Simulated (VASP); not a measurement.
# TlCrF3 under several levels and settings, part 2 of 6

Aim: see what TlCrF3 gives as the level of theory, the job and the settings change. The cell is invented: it takes the structure of a Materials Project entry for KCrF3 (space group 123 there), with some of its atoms replaced by other elements, volume scaled by an estimate. It may not be a known or stable phase.

VASP 6.6.1, plane waves and PAW; the level of theory is named at each step.

Still holding for the runs below: The cell holds one magnetic atom, so no antiferromagnetic order fits into it. The k-mesh is coarse for a metal. Oxides and halides of Cr are often magnetic insulators, and a metal at this level, without U or exact exchange, may be an artefact.

So far. Step 2 (Rough relaxation of the start cell): It ends with forces that vanish by symmetry and a pressure of 0.37 GPa.

### Step 3. Second relaxation

Level of this step: PBE, spin-polarised from a ferromagnetic start (one magnetic atom a cell); plane waves and PAW (Tl_d, Cr_pv, F); invented cell (VASP).

A relaxation keeps the plane waves of the cell it began with, so it is repeated from the new cell, on a basis made for it.

Input file INCAR:

```
SYSTEM = TlCrF3
PREC = Normal
ENCUT = 520
EDIFF = 1E-05
NELM = 60
ISMEAR = -1
SIGMA = 0.05
LREAL = .FALSE.
ALGO = Fast
GGA = PE
NBANDS = 31
ISPIN = 2
MAGMOM = 0 3 0 0 0
LMAXMIX = 4
LORBIT = 11
LWAVE = .FALSE.
LCHARG = .FALSE.
KPAR = 2
IBRION = 2
NSW = 40
ISIF = 3
EDIFFG = -0.04
```

Input file POSCAR:

```
TlCrF3
1.0
    4.1933905432      0.0000000000      0.0000000000
    0.0000000000      4.1933905432      0.0000000000
    0.0000000000      0.0000000000      4.3354021776
Tl Cr F
1 1 3
Direct
    0.5000000000      0.5000000000      0.5000000000
    0.0000000000      0.0000000000      0.0000000000
    0.0000000000      0.0000000000      0.5000000000
    0.0000000000      0.5000000000      0.0000000000
    0.5000000000      0.0000000000      0.0000000000
```

Input file KPOINTS:

```
Automatic mesh
0
Gamma
4 4 4
0 0 0
```

Potentials, in the order of the species: Tl_d, Cr_pv and F (PBE family, release 64).

On the command line:

```
mpirun -np 2 vasp_std
```

Log:

```text
[... set-up lines as in an earlier step ...]
 entering main loop
       N       E                     dE             d eps       ncg     rms          rms(c)
DAV:   1     0.439770310155E+03    0.43977E+03   -0.25360E+04  2232   0.150E+03
DAV:   2    -0.166337956750E+01   -0.44143E+03   -0.42003E+03  2515   0.412E+02
DAV:   3    -0.300021045919E+02   -0.28339E+02   -0.28041E+02  2582   0.111E+02
DAV:   4    -0.303605841464E+02   -0.35848E+00   -0.35806E+00  2572   0.131E+01
DAV:   5    -0.303676765029E+02   -0.70924E-02   -0.70912E-02  2682   0.178E+00    0.146E+01
RMM:   6    -0.279125232561E+02    0.24552E+01   -0.17669E+01  2284   0.235E+01    0.151E+01
RMM:   7    -0.275767558588E+02    0.33577E+00   -0.18073E+00  2232   0.839E+00    0.777E+00
RMM:   8    -0.275108499227E+02    0.65906E-01   -0.25702E-01  2242   0.289E+00    0.393E+00
RMM:   9    -0.274843376114E+02    0.26512E-01   -0.13427E-01  2241   0.233E+00    0.101E+00
RMM:  10    -0.274837788505E+02    0.55876E-03   -0.35466E-02  2250   0.125E+00    0.465E-01
RMM:  11    -0.274847684652E+02   -0.98961E-03   -0.50055E-03  2297   0.507E-01    0.163E-01
RMM:  12    -0.274852721819E+02   -0.50372E-03   -0.85196E-04  2313   0.205E-01    0.106E-01
RMM:  13    -0.274852991388E+02   -0.26957E-04   -0.26289E-04  2219   0.926E-02    0.637E-02
RMM:  14    -0.274853581391E+02   -0.59000E-04   -0.76626E-05  1798   0.491E-02    0.408E-02
RMM:  15    -0.274853896055E+02   -0.31466E-04   -0.32249E-05  1571   0.352E-02    0.165E-02
RMM:  16    -0.274853939058E+02   -0.43003E-05   -0.13505E-05  1432   0.181E-02
   1 F= -.27485394E+02 E0= -.27476849E+02  d E =-.274854E+02  mag=     3.9999
 curvature:   0.00 expect dE= 0.000E+00 dE for cont linesearch  0.000E+00
 trial: gam= 0.00000 g(F)=  0.000E+00 g(S)=  0.290E-02 ort = 0.000E+00 (trialstep = 0.100E+01)
 search vector abs. value=  0.290E-02
 bond charge predicted
       N       E                     dE             d eps       ncg     rms          rms(c)
DAV:   1    -0.275262081378E+02   -0.40819E-01   -0.85306E-01  2533   0.748E+00    0.155E+00
RMM:   2    -0.274886401563E+02    0.37568E-01   -0.10562E-01  2233   0.217E+00    0.750E-01
RMM:   3    -0.274875212637E+02    0.11189E-02   -0.16102E-02  2232   0.848E-01    0.393E-01
RMM:   4    -0.274872667743E+02    0.25449E-03   -0.15983E-03  2282   0.273E-01    0.198E-01
RMM:   5    -0.274870629853E+02    0.20379E-03   -0.42359E-04  2248   0.150E-01    0.103E-01
RMM:   6    -0.274870618905E+02    0.10948E-05   -0.12992E-04  2167   0.827E-02    0.523E-02
RMM:   7    -0.274870537129E+02    0.81776E-05   -0.27239E-05  1529   0.373E-02
   2 F= -.27487054E+02 E0= -.27478294E+02  d E =-.165981E-02  mag=     4.0000
 trial-energy change:   -0.001660  1 .order   -0.001635   -0.002900   -0.000371
 step:   1.1467(harm=  1.1467)  dis= 0.00000  next Energy=   -27.487056 (dE=-0.166E-02)
 reached required accuracy - stopping structural energy minimisation
```

Run time: 11 s. Hardware: 2 MPI ranks of Intel Xeon 6975P-C (Granite Rapids), shared host; peak memory 0.37 GiB.

Parts of OUTCAR (step 3):

```text
  LATTYP: Found a simple tetragonal cell.
 ALAT       =     4.1933905432
 C/A-ratio  =     1.0338655875

The static configuration has the point symmetry D_4h.

 Found     18 irreducible k-points:

   dimension x,y,z NGX =    24 NGY =   24 NGZ =   24
   dimension x,y,z NGXF=    48 NGYF=   48 NGZF=   48

   ENCUT  =  520.0 eV  38.22 Ry    6.18 a.u.   7.80  7.80  8.06*2*pi/ulx,y,z

   NELECT =      46.0000    total number of electrons

 E-fermi :   5.3453

 spin component 1
 k-point     1 :       0.0000    0.0000    0.0000
  band No.  band energies     occupation
    ...
     22       3.4550      1.00000
     23       3.5370      1.00000
     24       3.5370      1.00000
     25       4.4431      1.00000
     26       4.5010      1.00000
     27       9.5472      0.00000
     28       9.6062      0.00000
     29       9.9463      0.00000
     30       9.9463      0.00000
     31      10.8231      0.00000

 k-point     2 :       0.2500    0.0000    0.0000
  band No.  band energies     occupation
    ...
     22       3.5370      1.00000
     23       3.7261      1.00000
     24       3.8062      1.00000
     25       4.4579      1.00000
     26       4.9712      0.99944
     27       7.4514      0.00000
     28       9.5348      0.00000
     29       9.8502      0.00000
     30      10.7821      0.00000
     31      10.9509      0.00000

 k-point     3 :       0.5000    0.0000    0.0000
  band No.  band energies     occupation
    ...
     22       3.5370      1.00000
     23       3.9819      1.00000
     24       4.0609      1.00000
     25       4.4505      1.00000
     26       4.8903      0.99989
     27       6.4130      0.00000
     28       9.4651      0.00000
     29       9.7534      0.00000
     30      10.8250      0.00000
     31      12.2762      0.00000

 k-point     4 :       0.2500    0.2500    0.0000
  band No.  band energies     occupation
    ...
     21       0.9431      1.00000
     22       3.7977      1.00000
     23       3.8234      1.00000
     24       3.9345      1.00000
     25       4.6324      1.00000
     26       5.4408      0.12898
     27       7.4077      0.00000
     28       8.1761      0.00000
     29       9.3943      0.00000
     30      10.8100      0.00000
    ...

  Total        0.0776129      0.0776129     -0.1562479      0.0000000      0.0000000      0.0000000
  in kB        1.6173151      1.6173151     -3.2559271      0.0000000      0.0000000      0.0000000
  external PRESSURE =      -0.0070990 kB  Pullay stress =       0.0000000 kB

  energy-cutoff  :      520.00
  volume of cell :       76.89
      direct lattice vectors                 reciprocal lattice vectors
     4.208638708  0.000000000  0.000000000     0.237606521  0.000000000  0.000000000
     0.000000000  4.208638708  0.000000000     0.000000000  0.237606521  0.000000000
     0.000000000 -0.000000000  4.340770516     0.000000000  0.000000000  0.230373846

 POSITION                                       TOTAL-FORCE (eV/Angst)
 -----------------------------------------------------------------------------------
      2.10432      2.10432      2.17039         0.000000     -0.000000      0.000000
      0.00000      0.00000      0.00000         0.000000     -0.000000      0.000000
      0.00000     -0.00000      2.17039         0.000000     -0.000000      0.000000
      0.00000      2.10432      0.00000         0.000000      0.000000      0.000000
      2.10432      0.00000      0.00000         0.000000     -0.000000      0.000000
 -----------------------------------------------------------------------------------
    total drift:                                0.000000      0.000000     -0.000000

  FREE ENERGIE OF THE ION-ELECTRON SYSTEM (eV)
  ---------------------------------------------------
  free  energy   TOTEN  =       -27.4870537129 eV

  energy  without entropy=      -27.4695334102  energy(sigma->0) =      -27.47829356

 total charge
# of ion       s       p       d       tot
------------------------------------------
    1        1.336   0.086   9.678  11.100
    2        0.160   6.142   4.089  10.392
    3        1.740   4.327   0.000   6.067
    4        1.738   4.339   0.000   6.077
    5        1.738   4.339   0.000   6.077
--------------------------------------------------
tot          6.713  19.233  13.767  39.713

 magnetization (x)
# of ion       s       p       d       tot
------------------------------------------
    1       -0.000   0.007   0.001   0.007
    2        0.029   0.019   3.648   3.696
    3        0.006   0.010   0.000   0.017
    4        0.005   0.008   0.000   0.013
    5        0.005   0.008   0.000   0.013
--------------------------------------------------
tot          0.044   0.053   3.649   3.746

[... 4 parts as in an earlier step ...]

[... 10 further parts left out ...]
```

Relaxation path:

| step | energy less that of the first step (eV) | largest force (eV/Å) | pressure (GPa) | volume (Å³) |
| --- | --- | --- | --- | --- |
| 1 | 0.0000 | 0.0000 | 0.62 | 76.24 |
| 2 | -0.0017 | 0.0000 | 0.00 | 76.89 |

| conventional cell, symmetrised | before | after | change |
| --- | --- | --- | --- |
| a (Å) | 4.193 | 4.209 | +0.4 % |
| b (Å) | 4.193 | 4.209 | +0.4 % |
| c (Å) | 4.335 | 4.341 | +0.1 % |
| volume (Å³/atom) | 15.25 | 15.38 | +0.9 % |

The relaxed structure:

```cif
data_structure
_symmetry_space_group_name_H-M 'P 1'
_symmetry_Int_Tables_number 1
_cell_length_a 4.2086
_cell_length_b 4.2086
_cell_length_c 4.3408
_cell_angle_alpha 90.000
_cell_angle_beta 90.000
_cell_angle_gamma 90.000
_cell_volume 76.89
loop_
_atom_site_label
_atom_site_type_symbol
_atom_site_fract_x
_atom_site_fract_y
_atom_site_fract_z
_atom_site_occupancy
Tl1 Tl 0.50000 0.50000 0.50000 1
Cr2 Cr 0.00000 0.00000 0.00000 1
F3 F 0.00000 0.00000 0.50000 1
F4 F 0.00000 0.50000 0.00000 1
F5 F 0.50000 0.00000 0.00000 1
```

Numbers from this step:

```
free energy (TOTEN)                               : -27.49 eV
energy at zero smearing                           : -27.48 eV
Fermi energy                                      : 5.345 eV
pressure                                          : -7.10e-4 GPa
moment of the cell, from the last line of the log : 4 μB
SCF cycles over all ionic steps                   : 23
```

It ends with forces that vanish by symmetry and a pressure of 0.00 GPa.

### Step 4. Reference run

A single point writes out density, ELF and potential.

Input file INCAR:

```
SYSTEM = TlCrF3
PREC = Accurate
ENCUT = 520
EDIFF = 1E-06
NELM = 100
ISMEAR = -1
SIGMA = 0.05
LREAL = .FALSE.
ALGO = Normal
GGA = PE
NBANDS = 31
ISPIN = 2
MAGMOM = 0 3 0 0 0
LMAXMIX = 4
LORBIT = 11
LWAVE = .FALSE.
LCHARG = .TRUE.
ISIF = 2
LELF = .TRUE.
LVHAR = .TRUE.
```

POSCAR: that of step 3 with these lines changed.

```diff
@@ -2,5 +2,5 @@
 1.0
-    4.1933905432      0.0000000000      0.0000000000
-    0.0000000000      4.1933905432      0.0000000000
-    0.0000000000      0.0000000000      4.3354021776
+    4.2086387081      0.0000000000      0.0000000000
+    0.0000000000      4.2086387081      0.0000000000
+    0.0000000000      0.0000000000      4.3407705160
 Tl Cr F
```

Input file KPOINTS:

```
Automatic mesh
0
Gamma
5 5 5
0 0 0
```

On the command line:

```
mpirun -np 2 vasp_std
```

Log:

```text
[banner, memory and clock lines left out]
running    2 mpi-ranks, on    1 nodes
 distrk:  each k-point on    2 cores,    1 groups
 distr:  one band on    1 cores,    2 groups

 POSCAR found type information on POSCAR TlCrF
 POSCAR found :  3 types and       5 ions
 LDA part: xc-table for (Slater+PW92), standard interpolation
|                                                                             |
|           W    W    AA    RRRRR   N    N  II  N    N   GGGG   !!!           |
|           W    W   A  A   R    R  NN   N  II  NN   N  G    G  !!!           |
|           W    W  A    A  R    R  N N  N  II  N N  N  G       !!!           |
|           W WW W  AAAAAA  RRRRR   N  N N  II  N  N N  G  GGG   !            |
|           WW  WW  A    A  R   R   N   NN  II  N   NN  G    G                |
|           W    W  A    A  R    R  N    N  II  N    N   GGGG   !!!           |
|                                                                             |
|     The number of bands has been changed from the values supplied in        |
|     The orbitals not found in the WAVECAR file will be initialized with     |
|     random numbers, which is usually adequate. For correlated               |
|     calculations, however, you should redo the groundstate calculation.     |
|     I found NBANDS = 31. Now, NBANDS = 32.                                  |
|                                                                             |

 POSCAR, INCAR and KPOINTS ok, starting setup
 FFT: planning ... GRIDC
 FFT: planning ... GRID_SOFT
 FFT: planning ... GRID
 WAVECAR not read
 entering main loop
       N       E                     dE             d eps       ncg     rms          rms(c)
DAV:   1     0.432845211034E+03    0.43285E+03   -0.24992E+04  2304   0.144E+03
DAV:   2    -0.313570130988E+01   -0.43598E+03   -0.41519E+03  2608   0.403E+02
DAV:   3    -0.300471127082E+02   -0.26911E+02   -0.26643E+02  2712   0.106E+02
DAV:   4    -0.303554159747E+02   -0.30830E+00   -0.30798E+00  2640   0.120E+01
DAV:   5    -0.303607062596E+02   -0.52903E-02   -0.52773E-02  2864   0.156E+00    0.146E+01
DAV:   6    -0.280500151295E+02    0.23107E+01   -0.28016E+01  2512   0.346E+01    0.144E+01
DAV:   7    -0.275912946334E+02    0.45872E+00   -0.24230E+00  2376   0.171E+01    0.775E+00
DAV:   8    -0.275227796288E+02    0.68515E-01   -0.43031E-01  2632   0.416E+00    0.389E+00
DAV:   9    -0.274916636853E+02    0.31116E-01   -0.19019E-01  2704   0.310E+00    0.860E-01
DAV:  10    -0.274916864907E+02   -0.22805E-04   -0.51832E-02  2488   0.161E+00    0.452E-01
DAV:  11    -0.274927010372E+02   -0.10145E-02   -0.24636E-03  2552   0.379E-01    0.105E-01
DAV:  12    -0.274928877002E+02   -0.18666E-03   -0.27781E-04  2656   0.989E-02    0.655E-02
DAV:  13    -0.274930253785E+02   -0.13768E-03   -0.11035E-04  2544   0.616E-02    0.338E-02
DAV:  14    -0.274930495475E+02   -0.24169E-04   -0.27980E-05  2480   0.335E-02    0.161E-02
DAV:  15    -0.274930558462E+02   -0.62988E-05   -0.88312E-06  2568   0.161E-02    0.978E-03
DAV:  16    -0.274930556503E+02    0.19589E-06   -0.96224E-07  1880   0.626E-03
   1 F= -.27493056E+02 E0= -.27487691E+02  d E =-.107290E-01  mag=     4.0000
```

Elapsed: 15 s, on 2 MPI ranks; peak memory 0.36 GiB.

OUTCAR, selected parts (step 4):

```text
  LATTYP: Found a simple tetragonal cell.
 ALAT       =     4.2086387081
 C/A-ratio  =     1.0313953791

The static configuration has the point symmetry D_4h.

 Found     18 irreducible k-points:

   k-points           NKPTS =     18   k-points in BZ     NKDIM =     18   number of bands    NBANDS=     32

   dimension x,y,z NGX =    32 NGY =   32 NGZ =   32
   dimension x,y,z NGXF=    64 NGYF=   64 NGZF=   64

   ENCUT  =  520.0 eV  38.22 Ry    6.18 a.u.   7.83  7.83  8.07*2*pi/ulx,y,z

   NELECT =      46.0000    total number of electrons

 E-fermi :   5.2581

 spin component 1
 k-point     1 :       0.0000    0.0000    0.0000
  band No.  band energies     occupation
    ...
     22       3.5150      1.00000
     23       3.5621      1.00000
     24       3.5621      1.00000
     25       4.4693      1.00000
     26       4.5453      1.00000
     27       9.5593      0.00000
     28       9.6060      0.00000
     29       9.9418      0.00000
     30       9.9418      0.00000
     31      10.8713      0.00000
    ...

 k-point     2 :       0.2000    0.0000    0.0000
  band No.  band energies     occupation
    ...
     22       3.5621      1.00000
     23       3.7034      1.00000
     24       3.7499      1.00000
     25       4.4862      1.00000
     26       4.8960      0.99929
     27       7.9263      0.00000
     28       9.5564      0.00000
     29       9.8760      0.00000
     30      10.6461      0.00000
     31      10.8859      0.00000
    ...

 k-point     3 :       0.4000    0.0000    0.0000
  band No.  band energies     occupation
    ...
     22       3.5621      1.00000
     23       3.9922      1.00000
     24       4.0383      1.00000
     25       4.4839      1.00000
     26       5.0212      0.99133
     27       6.5471      0.00000
     28       9.4779      0.00000
     29       9.7687      0.00000
     30      10.8633      0.00000
     31      11.8984      0.00000
    ...

 k-point     4 :       0.2000    0.2000    0.0000
  band No.  band energies     occupation
    ...
     22       3.7402      1.00000
     23       3.7635      1.00000
     24       3.8585      1.00000
     25       4.6174      1.00000
     26       5.1963      0.77483
     27       7.7641      0.00000
     28       8.5607      0.00000
     29       9.4744      0.00000
     30      10.8600      0.00000
     31      11.4032      0.00000
    ...

  Total        0.1570003      0.1570003     -0.3045208      0.0000000     -0.0000000      0.0000000
  in kB        3.2716046      3.2716046     -6.3456700      0.0000000     -0.0000000      0.0000000
  external PRESSURE =       0.0658464 kB  Pullay stress =       0.0000000 kB

  energy-cutoff  :      520.00
  volume of cell :       76.89
      direct lattice vectors                 reciprocal lattice vectors
     4.208638708  0.000000000  0.000000000     0.237606521  0.000000000  0.000000000
     0.000000000  4.208638708  0.000000000     0.000000000  0.237606521  0.000000000
     0.000000000  0.000000000  4.340770516     0.000000000  0.000000000  0.230373846

 POSITION                                       TOTAL-FORCE (eV/Angst)
 -----------------------------------------------------------------------------------
      2.10432      2.10432      2.17039         0.000000      0.000000      0.000000
      0.00000      0.00000      0.00000         0.000000      0.000000      0.000000
      0.00000      0.00000      2.17039         0.000000      0.000000      0.000000
      0.00000      2.10432      0.00000         0.000000      0.000000      0.000000
      2.10432      0.00000      0.00000         0.000000      0.000000      0.000000
 -----------------------------------------------------------------------------------
    total drift:                                0.000000      0.000000     -0.000000

  FREE ENERGIE OF THE ION-ELECTRON SYSTEM (eV)
  ---------------------------------------------------
  free  energy   TOTEN  =       -27.4930556503 eV

  energy  without entropy=      -27.4823266899  energy(sigma->0) =      -27.48769117

 total charge
# of ion       s       p       d       tot
------------------------------------------
    1        1.336   0.085   9.678  11.099
    2        0.158   6.143   4.094  10.395
    3        1.739   4.326   0.000   6.066
    4        1.738   4.340   0.000   6.078
    5        1.738   4.340   0.000   6.078
--------------------------------------------------
tot          6.709  19.234  13.772  39.715

 magnetization (x)
# of ion       s       p       d       tot
------------------------------------------
    1       -0.000   0.005   0.001   0.006
    2        0.026   0.020   3.656   3.702
    3        0.006   0.008   0.000   0.013
    4        0.005   0.010   0.000   0.015
    5        0.005   0.010   0.000   0.015
--------------------------------------------------
tot          0.041   0.052   3.657   3.750

[... 1 part as in an earlier step ...]

[... 11 further parts left out ...]
```

With spin, VASP writes an ELF for each channel.

This step gave:

* SCF cycles: 16
* bands: 32
* energy at zero smearing: -27.49 eV
* Fermi energy: 5.258 eV
* pressure: 0.006585 GPa

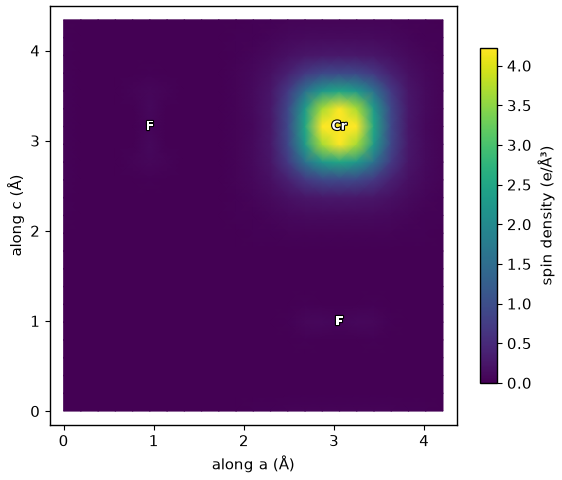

Spin density in the ac plane at fractional y = 0.000, with atoms of Cr and F within 0.2 Å of it. The map starts off the cell's origin, so that atoms lie inside it.

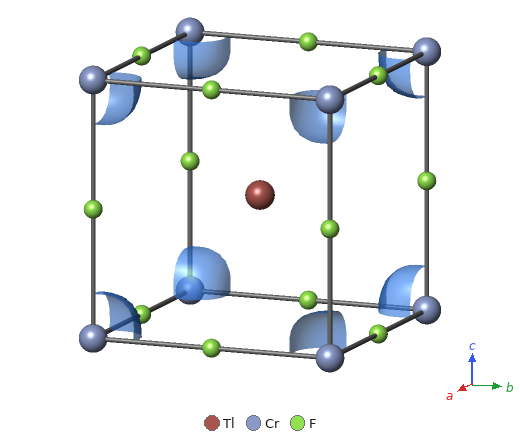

Surface of spin density = 0.37 e/Å³, which holds about 70 % of the integral of its size.

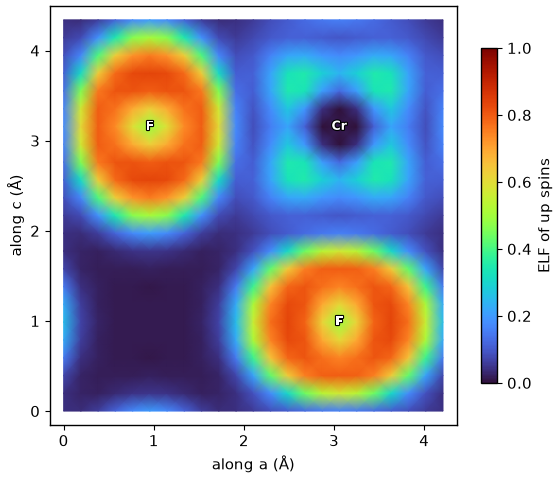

ELF of up spins in the ac plane at fractional y = 0.000, with atoms of Cr and F within 0.2 Å of it. It is the smooth field of the valence electrons, not physical close to the nuclei. The map starts off the cell's origin, so that atoms lie inside it.

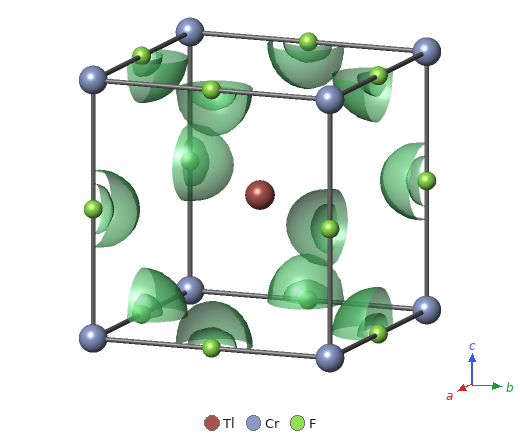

Surface of ELF of up spins = 0.76.

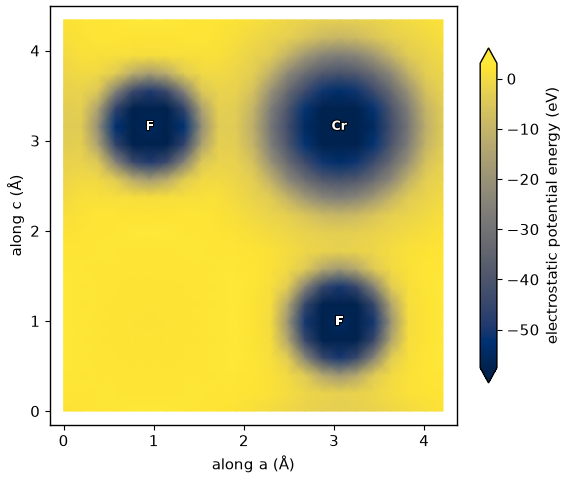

Electrostatic potential energy in the ac plane at fractional y = 0.000, with atoms of Cr and F within 0.2 Å of it. With pseudopotentials it is smooth inside the atoms' cores, unlike the true potential. The map starts off the cell's origin, so that atoms lie inside it.

In this run the pressure is 0.01 GPa, with stress components up to 0.63 GPa and forces up to 0.000 eV/Å, so either the cell is not fully relaxed at these settings or the loop stopped before the stress settled.

(Continued in part 3 of 6.)

[Lines on the potential files, build, host, timing and source positions are cut from VASP's logs without a mark.]

[Logs are printed without paths, hosts, clocks, repeated set-up lines and the standing remarks that a program may print on its own settings, such as how far it seeks lower states.]

[Hosts, paths, dates, database ids (printed as entryN), source tags and the programs' standing remarks are cut or masked in the printed files.]

[A measured line is paired with the nearest computed mode of its activity, which favours agreement.]

[In band tables of VASP the shares of atoms and orbitals are scaled to a sum of 1 inside the atoms' spheres.]
